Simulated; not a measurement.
## HfO2 (Fm-3m): modes against uniaxial strain along [001]

Wanted: the shifts of the zone-centre modes of HfO2 (Fm-3m) with strain.

Method: DFT PBEsol, scalar-relativistic, plane waves, PAW; PAW set soft_1.

## Step 1: The structure

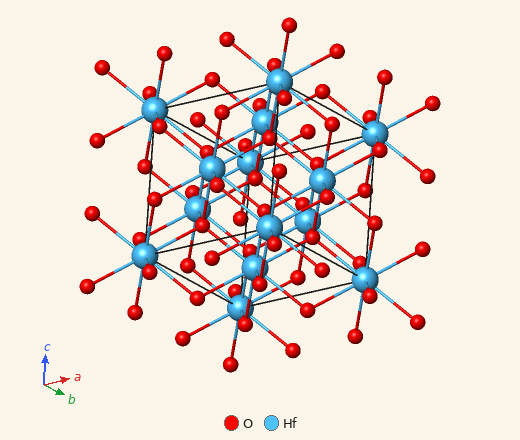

The cell as given, from a free direction (oxygen red, hafnium blue). This picture shows the conventional cell, with its axes. Some periodic images of atoms are drawn too.

## Step 2: A rough relaxation first

The start is far from rest, so a relaxation with loose tolerances brings it close first.

The input, input.yaml:

```yaml
crystal:
  lattice:
    - [0.0, 2.5575, 2.5575]
    - [2.5575, 0.0, 2.5575]
    - [2.5575, 2.5575, 0.0]
  atoms:
    - { symbol: O, position: [0.25, 0.25, 0.25] }
    - { symbol: O, position: [0.75, 0.75, 0.75] }
    - { symbol: Hf, position: [0.0, 0.0, 0.0] }
kpoints:
  mp_grid: { grid: [6, 6, 6] }
hamiltonian:
  xc: pbesol
  pseudopotentials: { kind: paw, paw: { folder: soft_1 }, xc_functional: pbe }
scf:
  occupations: { method: gaussian, width: 0.1 }
output:
  forces: true
  stress: true
  eigenvalues: true
relax:
  adjacent_minimum: "off"
  f_tol: 0.05
  max_steps: 80
  cell: { stress_tol: 0.5 }
```

Started as:

```console
$ dft run input.yaml --threads 4 --pin off --max-ram 10240MiB --backend cpu --events-out ev --progress --plain --runs-dir out
```

Numbers of over 12 decimals in the logs are rounded to 6 here.

What it wrote:

```text
The last accepted step is kept in <dir> (removed where the run ends without a failure and the disk answers)
Engine: dft, aarch64-unknown-linux-gnu
Pseudopotentials: kind: paw
Pseudopotential: O, paw, valence charge 6, recommended cutoff 420 eV (normal), soft_1/O.paw
Pseudopotential: Hf, paw, valence charge 26, recommended cutoff 420 eV (normal), soft_1/Hf.paw
Functional definition: PBEsol
[...]
--- Relaxed structure (3 steps of the walk, 3 accepted, 1 SCFs on fresh bases) ---
  F+E_penalty+E_count = -16725.85042707 eV   max|allowed force component| = 1.793e-17 eV/Å   (the final SCF, on the basis selected at the relaxed cell)
  cell:  # Å, volume = 32.1403 Å³
    - [0, 2.523520, 2.523520]
    - [2.523520, 0, 2.523520]
    - [2.523520, 2.523520, 0]
  atoms:
    - { symbol: O, position: [0.25, 0.25, 0.25] }
    - { symbol: O, position: [0.75, 0.75, 0.75] }
    - { symbol: Hf, position: [0, 0, 0] }
[key lines of the parts left out:]
SCF converged after 5 iterations
Free energy (F): -16725.850427 eV
Fermi energy:    16.781225 eV
P = ⅓ Tr σ = -0.3897 GPa (-3.897 kbar)
```

Wall time 1.3 s (4 threads of Arm Neoverse V2, shared host); peak memory 0.31 GiB; 3.6 s of CPU time.

Step by step:

```csv
step,energy less that of the first step (eV),largest force component (eV/Å),pressure (GPa),volume (Å³)
1,0.0000,0.0000,-10.09,33.46
2,-0.0473,0.0000,2.67,31.81
3,-0.0485,0.0000,-0.17,32.14
4*,-0.0443,0.0000,-0.39,32.14
```

Relaxation steps marked * repeat the geometry before them on a plane-wave basis chosen anew for their cell, so energy and pressure can jump there.

Forces are held to the 48 operations that the run works with; a distortion that breaks them can't arise in this run.

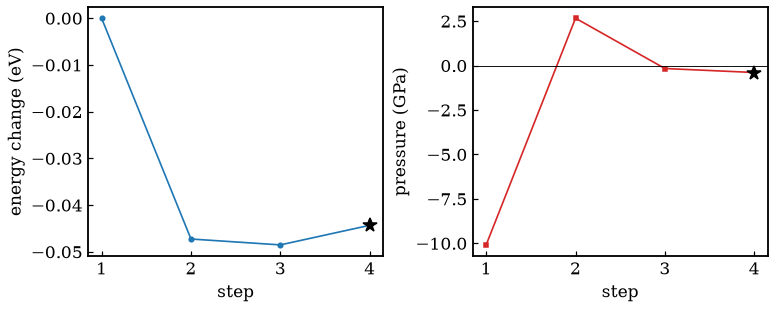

Energy and pressure along the relaxation. Stars mark steps on a basis chosen anew.

```
conventional cell, symmetrised  before  after  change
                         a (Å)   5.115  5.047  -1.3 %
                         b (Å)   5.115  5.047  -1.3 %
                         c (Å)   5.115  5.047  -1.3 %
              volume (Å³/atom)   11.15  10.71  -3.9 %
```

The relaxed structure:

```cif
data_structure
_symmetry_space_group_name_H-M 'P 1'
_symmetry_Int_Tables_number 1
_cell_length_a 3.5688
_cell_length_b 3.5688
_cell_length_c 3.5688
_cell_angle_alpha 60.000
_cell_angle_beta 60.000
_cell_angle_gamma 60.000
_cell_volume 32.14
loop_
_atom_site_label
_atom_site_type_symbol
_atom_site_fract_x
_atom_site_fract_y
_atom_site_fract_z
_atom_site_occupancy
O1 O 0.25000 0.25000 0.25000 1
O2 O 0.75000 0.75000 0.75000 1
Hf3 Hf 0.00000 0.00000 0.00000 1
```

A gap read on the k-mesh alone can miss the band edges.

Numbers from this step:

- pressure: -0.3897 GPa
- gap on the k-mesh: 3.684 eV
- volume per atom: 10.71 Å³

In this step the volume went from 11.15 to 10.71 Å³/atom.

## Step 3: Relaxation

The cell and atoms are relaxed, since residual forces and stress would shift the frequencies.

input.yaml, the sections that differ from step 2:

```yaml
crystal:
  lattice:
    - [0.0, 2.5235197264, 2.5235197264]
    - [2.5235197264, 0.0, 2.5235197264]
    - [2.5235197264, 2.5235197264, 0.0]
  atoms:
    - { symbol: O, position: [0.25, 0.25, 0.25] }
    - { symbol: O, position: [0.75, 0.75, 0.75] }
    - { symbol: Hf, position: [0.0, 0.0, 0.0] }
kpoints:
  mp_grid: { grid: [8, 8, 8] }
scf:
  occupations: { method: gaussian, width: 0.02 }
relax:
  adjacent_minimum: "off"
  f_tol: 0.005
  max_steps: 80
  cell: { stress_tol: 0.05 }
# hamiltonian, output: as in step 2
```

What it wrote:

```text
[...]
Crystal: 3 atoms, lattice volume = 32.140 Å³
Basis set: ecut = 420 eV, 609 PW (Γ), exchange–correlation on 48×48×48 points (8 copies of the dense FFT grid, shifted against one another)
Bands: 23, of which v1, the nominal top of the filled ones, is band 19 counted from 1 (18 counted from 0)
Symmetry: 48 space group operations
[...]
k-points: 29 of 512
[...]
k-point 28: bands = [... 15 lower, 12.3095, 12.3095, 13.4781, 14.7527, 19.7363, 20.1000, 22.1272, 22.1272]
--- Relaxed structure (3 steps of the walk, 3 accepted, 1 SCFs on fresh bases) ---
[...]
cell:  # Å, volume = 32.0936 Å³
    - [0, 2.522296, 2.522296]
    - [2.522296, 0, 2.522296]
    - [2.522296, 2.522296, 0]
  atoms:
    - { symbol: O, position: [0.250000, 0.250000, 0.250000] }
    - { symbol: O, position: [0.750000, 0.750000, 0.750000] }
    - { symbol: Hf, position: [0, 0, 0] }
[key lines of the parts left out:]
SCF converged after 4 iterations
Free energy (F): -16725.850651 eV
Fermi energy:    16.811191 eV
P = ⅓ Tr σ = -0.0114 GPa (-0.114 kbar)
```

It took 1.6 s on 4 threads; peak memory 0.32 GiB; 4.8 s of CPU time.

Little changed from the start: no atom moved by 0.005 Å and no cell edge by 0.1 %.

Numbers from this step:

- pressure: -0.01139 GPa
- gap on the k-mesh: 3.688 eV
- volume per atom: 10.70 Å³

In this step the volume went from 10.71 to 10.70 Å³/atom.

## Step 4: Tight relaxation

Phonons need small forces and stress, so the relaxation is finished with tight tolerances on 8×8×8 k points.

input.yaml, the sections that differ from step 3:

```yaml
crystal:
  lattice:
    - [0.0, 2.5222959938, 2.5222959938]
    - [2.5222959938, 0.0, 2.5222959938]
    - [2.5222959938, 2.5222959938, 0.0]
  atoms:
    - { symbol: O, position: [0.25, 0.25, 0.25] }
    - { symbol: O, position: [0.75, 0.75, 0.75] }
    - { symbol: Hf, position: [0.0, 0.0, 0.0] }
scf:
  occupations: { method: fixed }
relax:
  adjacent_minimum: "off"
  f_tol: 0.001
  max_steps: 60
  cell: { stress_tol: 0.01 }
# kpoints, hamiltonian, output: as in step 3
```

What it wrote:

```text
[...]
Crystal: 3 atoms, lattice volume = 32.094 Å³
Basis set: ecut = 420 eV, 609 PW (Γ), exchange–correlation on 48×48×48 points (8 copies of the dense FFT grid, shifted against one another)
Bands: 23, of which v1, the nominal top of the filled ones, is band 19 counted from 1 (18 counted from 0)
Symmetry: 48 space group operations
[...]
k-points: 29 of 512
[...]
k-point 28: bands = [... 15 lower, 12.3103, 12.3103, 13.4790, 14.7536, 19.7374, 20.1012, 22.1286, 22.1286]
--- Relaxed structure (2 steps of the walk, 2 accepted, 1 SCFs on fresh bases) ---
[...]
cell:  # Å, volume = 32.0920 Å³
    - [0, 2.522254, 2.522254]
    - [2.522254, 0, 2.522254]
    - [2.522254, 2.522254, 0]
  atoms:
    - { symbol: O, position: [0.25, 0.25, 0.25] }
    - { symbol: O, position: [0.75, 0.75, 0.75] }
    - { symbol: Hf, position: [0, 0, 0] }
[key lines of the parts left out:]
SCF converged after 6 iterations
Free energy (F): -16725.850658 eV
Fermi energy:    14.968270 eV
P = ⅓ Tr σ = 0.0017 GPa (0.017 kbar)
```

Wall time 1.2 s (4 threads); peak memory 0.32 GiB; 3.6 s of CPU time.

Little changed from the start: no atom moved by 0.005 Å and no cell edge by 0.1 %.

Numbers from this step:

```yaml
pressure: 0.001677 GPa
```

The forces vanish by symmetry and the pressure is 0.002 GPa, within the tolerances set. The cell now holds 10.70 Å³/atom.

## Step 5: Modes at rest

The modes at rest are the reference of the series, and the response to a field gives the dielectric tensor and the Born charges.

input.yaml, the sections that differ from step 4:

```yaml
crystal:
  lattice:
    - [0.0, 2.5222544525, 2.5222544525]
    - [2.5222544525, 0.0, 2.5222544525]
    - [2.5222544525, 2.5222544525, 0.0]
  atoms:
    - { symbol: O, position: [0.25, 0.25, 0.25] }
    - { symbol: O, position: [0.75, 0.75, 0.75] }
    - { symbol: Hf, position: [0.0, 0.0, 0.0] }
output:
  eigenvalues: true
phonons:
  method: dfpt
  dielectric: true
  rigid_motions: translations
# kpoints, hamiltonian, scf: as in step 4
# relax: removed
```

What it wrote:

```text
[...]
Crystal: 3 atoms, lattice volume = 32.092 Å³
Basis set: ecut = 420 eV, 609 PW (Γ), exchange–correlation on 48×48×48 points (8 copies of the dense FFT grid, shifted against one another)
Bands: 23, of which v1, the nominal top of the filled ones, is band 19 counted from 1 (18 counted from 0)
Symmetry: 48 space group operations
k-points: 95 of 512 (irreducible under 4 space group operations, time reversal used)
[...]
SCF iter   1: F=—  HF=-16726.434860 eV  |F-HF|=—  |Δ(HF+E_count)|=         —  Δρ=9.04e-2  dr2=1.92e0  ethr=3.10e-3  ⟨swp⟩=4.2  Hψ=7191  notcnv=0  defer=183
[...]
SCF iter  10: F=-16725.850658 eV  HF=-16725.850658 eV  |F-HF|=3.64e-12  |Δ(HF+E_count)|=  1.82e-11  Δρ=3.94e-8  dr2=3.05e-13  ethr=1.00e-12  ⟨swp⟩=6.3  Hψ=10930  notcnv=0
SCF 1 converged in 10 iterations: F = -16725.850658 eV  dr2 = 3.05e-13
[...]
DFPT response loops at Γ: preconditioner auto → none (the input reference at scf.mixing.eps_inf says where Resta's filter doesn't serve); β = 0.50; Broyden in place of MSR1
SCF converged after 10 iterations
Free energy (F): -16725.850658 eV
[...]
Internal energy: -16725.850658 eV  (E = F + TS)
E sigma→0 (E₀):  -16725.850658 eV
Fermi energy:    14.968269 eV
[...]
--- Band table (eV; the first three rows and the last of 95) ---
  k-point 0: bands = [... 15 lower, 9.4160, 14.3343, 14.3343, 14.3343, 18.7760, 18.7760, 20.6746, 25.5706]
  k-point 1: bands = [... 15 lower, 9.8688, 13.8622, 14.0325, 14.0325, 19.0822, 19.0822, 21.2893, 24.8262]
  k-point 2: bands = [... 15 lower, 10.8976, 12.9268, 13.4935, 13.4935, 19.5348, 19.5348, 21.9327, 24.2584]
  k-point 94: bands = [... 15 lower, 12.3103, 12.3103, 13.4790, 14.7536, 19.7374, 20.1012, 22.1286, 22.1286]
--- Phonons (Γ-DFPT): 2 representative perturbations + reference, on 95 of 512 k-points (Σ response iterations 9) ---
  k mesh reduced under 4 symmetry operations, with k and −k counted as one. Each operation leaves every solved perturbation unchanged. A smaller set is not considered because the run solves the response to a homogeneous field
  ASR residual: 1.481e-5 → 0.000e0 eV/Å²; symmetrization residual: 5.670e-7 eV/Å²
  ASR residual per site (eV/Å²): 1.48e-5 1.48e-5 6.33e-6
  Γ frequencies (cm⁻¹): 0.00 0.00 0.00 236.31 236.31 236.31 580.25 580.25 580.25
  ε∞ (high-frequency dielectric tensor):
        5.379543    -0.000000     0.000000
        0.000000     5.379543     0.000000
        0.000000     0.000000     5.379543
  ε⁰ (static dielectric tensor: ions relaxed, cell fixed):
       36.696776     0.000000     0.000000
        0.000000    36.696776    -0.000000
        0.000000    -0.000000    36.696776
  ε⁰ − ε∞ (ionic part):
       31.317232     0.000000     0.000000
        0.000000    31.317232    -0.000000
        0.000000    -0.000000    31.317232
  softest optical mode at Γ: 236.31 cm⁻¹; the repairs (sum rule, projections) moved no ω² at Γ by more than (0.58 cm⁻¹)²
  Born effective charges Z* (e; rows j = field, columns β = displacement):
    site 0:
        -2.78159    0.00000   -0.00000
        -0.00000   -2.78159    0.00000
        -0.00000    0.00000   -2.78159
    site 1:
        -2.78159    0.00000   -0.00000
        -0.00000   -2.78159   -0.00000
         0.00000    0.00000   -2.78159
    site 2:
         5.56318   -0.00000    0.00000
         0.00000    5.56318    0.00000
        -0.00000   -0.00000    5.56318
  Z* charge neutrality: 9.077e-6 e pre-enforcement
  k-mesh period / interband length: 28.5 Å / 1.37 Å = 20.90 at k = (0.0000, 0.0000, 0.0000), direct gap 4.442 eV — 14 or more, which is no proof of convergence
  optical modes at Γ without the LO–TO term, one row a degenerate level:
      ω (cm⁻¹)  modes    IR ((D/Å)²/amu)
        236.31      3            78.9444
        580.25      3             0.0000
  optical modes at Γ + LO–TO along q̂ = [1.0000, 0.0000, 0.0000]:
      ω (cm⁻¹)  modes    IR ((D/Å)²/amu)
        236.31      2            52.6296
        580.25      3             0.0000
        617.21      1            26.3148
  optical modes at Γ + LO–TO along q̂ = [0.0000, 1.0000, 0.0000]:
      ω (cm⁻¹)  modes    IR ((D/Å)²/amu)
        236.31      2            52.6296
        580.25      3             0.0000
        617.21      1            26.3148
  optical modes at Γ + LO–TO along q̂ = [0.0000, 0.0000, 1.0000]:
      ω (cm⁻¹)  modes    IR ((D/Å)²/amu)
        236.31      2            52.6296
        580.25      3             0.0000
        617.21      1            26.3148
```

The job ended after 8.8 s (4 threads; peak memory 0.58 GiB).

This step gave:

| Property | Result |
| --- | --- |
| sum-rule residual before enforcement | 1.48e-5 eV/Å² |
| miss of the charge sum rule | 9.08e-6 e |
| point group | m-3m |
| highest optical mode at the zone centre (no LO-TO term) | 580.2 cm⁻¹ |
| lowest optical zone-centre mode | 236.3 cm⁻¹ |
| mean high-frequency dielectric constant | 5.380 |
| largest Born charge (third of the trace) | 5.563 e |
| mean static dielectric constant | 36.70 |
| top of the zone-centre spectrum with the field | 617.2 cm⁻¹ |

Without the LO-TO term. Patterns of degenerate modes are one choice out of their space. The modes at Γ (shares of kinetic energy by element, %):

```
mode  frequency (cm⁻¹)  symmetry  O %  Hf %
   1               0.0  acoustic   15    85
   2               0.0  acoustic   15    85
   3               0.0  acoustic   15    85
   4             236.3       T1u   85    15
   5             236.3       T1u   85    15
   6             236.3       T1u   85    15
   7             580.2       T2g  100     0
   8             580.2       T2g  100     0
   9             580.2       T2g  100     0
```

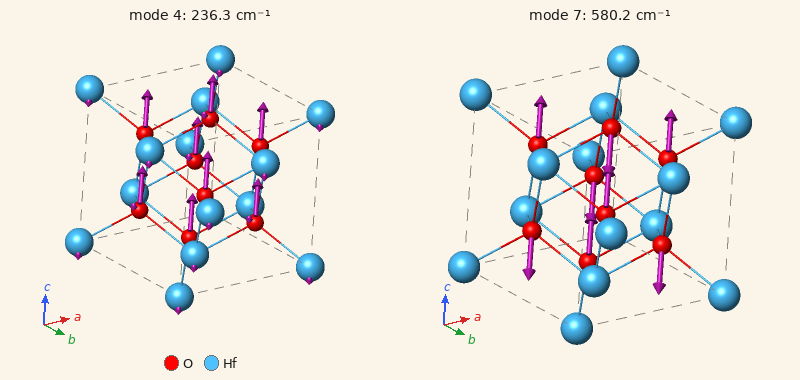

Displacement patterns of modes 4 and 7 at Γ; arrows are exaggerated. Some periodic images of atoms are drawn too.

Optical modes at the zone centre, without and with the macroscopic field of the longitudinal modes; each column is sorted by frequency, so a row need not hold one and the same mode. Modes with and without the field, by row:

| rank among optical modes | no field (cm⁻¹) | q along (1, 0, 0) (cm⁻¹) |
| --- | --- | --- |
| 1 | 236.3 | 236.3 |
| 2 | 236.3 | 236.3 |
| 3 | 236.3 | 580.2 |
| 4 | 580.2 | 580.2 |
| 5 | 580.2 | 580.2 |
| 6 | 580.2 | 617.2 |

Born charge (rows field, columns displacement) (e), principal values of the symmetric part by kind of site:

```
atom  atoms with these values    low  middle   high   mean
  O1                        2  -2.78   -2.78  -2.78  -2.78
 Hf3                        1   5.56    5.56   5.56   5.56
```

In full for Hf3:

```
5.56 0.00 0.00
0.00 5.56 0.00
0.00 0.00 5.56
```

High-frequency dielectric tensor:

```
5.38 0.00 0.00
0.00 5.38 0.00
0.00 0.00 5.38
```

Static dielectric tensor (ions relaxed, fixed cell):

```
36.70  0.00  0.00
 0.00 36.70  0.00
 0.00  0.00 36.70
```

Transverse modes. Infrared lines, with heights relative to the strongest:

```
position (cm⁻¹)  label  relative intensity
            236    T1u                 100
            580    T2g                 0.0
```

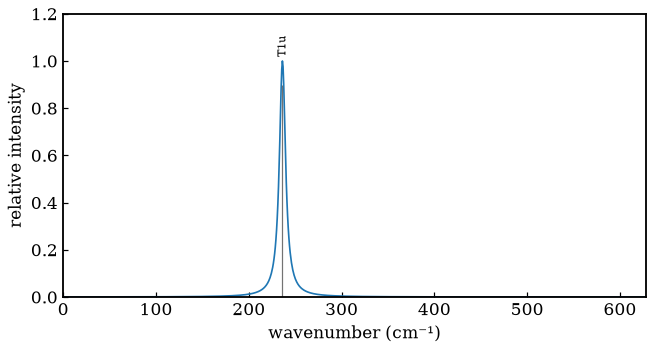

The infrared spectrum, broadened with Lorentzians of width 8 cm⁻¹; bars mark the lines.

Before it was imposed, the acoustic sum rule was missed by 1.5e-5 eV/Å² and the charge sum rule by 9.1e-6 e. Small misses are needed for a sound result but don't prove that mesh and cutoff are converged. The lowest optical mode is real, 236 cm⁻¹.

## Step 6: A member of the series: uniaxial strain of +4 % along [001]

The cell takes a uniaxial strain of +4 % along [001]. The strained length and the angles are held, while the rest of the cell and the atoms relax.

input.yaml, the sections that differ from step 5:

```yaml
crystal:
  lattice:
    - [0.0, 2.5110489967, 2.6231446305]
    - [2.5110489967, 0.0, 2.6231446305]
    - [2.5110489967, 2.5110489967, 0.0]
  atoms:
    - { symbol: O, position: [0.25, 0.25, 0.25] }
    - { symbol: O, position: [0.75, 0.75, 0.75] }
    - { symbol: Hf, position: [0.0, 0.0, 0.0] }
  conventional_axes: [[-1, 1, 1], [1, -1, 1], [1, 1, -1]]
output:
  forces: true
  stress: true
  eigenvalues: true
relax:
  adjacent_minimum: "off"
  f_tol: 0.001
  max_steps: 60
  cell: { stress_tol: 0.01, fix: [c, angles] }
# kpoints, hamiltonian, scf: as in step 5
# phonons: removed
```

What it wrote:

```text
[...]
Crystal: 3 atoms, lattice volume = 33.080 Å³
Basis set: ecut = 420 eV, 625 PW (Γ), exchange–correlation on 50×50×48 points (8 copies of the dense FFT grid, shifted against one another)
Bands: 23, of which v1, the nominal top of the filled ones, is band 19 counted from 1 (18 counted from 0)
Symmetry: 16 space group operations
[...]
k-points: 59 of 512
[...]
k-point 58: bands = [... 15 lower, 10.9929, 13.0194, 13.0194, 14.1556, 18.0479, 19.8086, 20.4361, 22.2598]
--- Relaxed structure (4 steps of the walk, 4 accepted, 2 SCFs on fresh bases) ---
[...]
cell:  # Å, volume = 32.9914 Å³
    - [0.0, 2.507693, 2.6231446305]
    - [2.507693, 0, 2.6231446305]
    - [2.507693, 2.507693, 0]
  atoms:
    - { symbol: O, position: [0.25, 0.25, 0.250000] }
    - { symbol: O, position: [0.75, 0.75, 0.750000] }
    - { symbol: Hf, position: [0, 0, 0] }
[key lines of the parts left out:]
SCF converged after 6 iterations
Free energy (F): -16725.767777 eV
Fermi energy:    14.616735 eV
P = ⅓ Tr σ = -6.8250 GPa (-68.250 kbar)
```

It took 3.5 s on 4 threads; peak memory 0.36 GiB.

Step by step:

```
step  energy less that of the first step (eV)  largest force component (eV/Å)  pressure (GPa)  volume (Å³)
   1                                   0.0000                          0.0000           -7.45        33.08
   2                                  -0.0007                          0.0000           -6.54        32.96
   3                                  -0.0006                          0.0000           -6.82        32.99
  4*                                  -0.0002                          0.0000           -6.84        32.99
   5                                  -0.0002                          0.0000           -6.82        32.99
  6*                                  -0.0002                          0.0000           -6.82        32.99
```

Relaxation steps marked * repeat the geometry before them on a plane-wave basis chosen anew for their cell, so energy and pressure can jump there.

The run keeps the 16 symmetry operations that it works with, so distortions that break them were not tested.

| conventional cell, symmetrised | before | after | change |
| --- | --- | --- | --- |
| a (Å) | 3.551 | 3.546 | -0.1 % |
| b (Å) | 3.551 | 3.546 | -0.1 % |
| c (Å) | 5.246 | 5.246 | -0.0 % |
| volume (Å³/atom) | 11.03 | 11.00 | -0.3 % |

The relaxed structure:

```
O Hf
1.0
     0.00000    2.50769    2.62314
     2.50769    0.00000    2.62314
     2.50769    2.50769    0.00000
O Hf
2 1
Direct
  0.25000 0.25000 0.25000
  0.75000 0.75000 0.75000
  0.00000 0.00000 0.00000
```

Numbers from this step:

| Item | Value |
| --- | --- |
| pressure | -6.825 GPa |
| gap on the k-mesh | 3.223 eV |
| volume per atom | 11.00 Å³ |

The forces vanish by symmetry.

The cell shrank by 0.3 % in volume.

[end of part 1 of 2]

[Logs are printed without paths, hosts, clocks, repeated set-up lines and the standing remarks that a program may print on its own settings, such as how far it seeks lower states.]

[Hosts, paths, dates, database ids (printed as entryN), source tags and the programs' standing remarks are cut or masked in the printed files.]
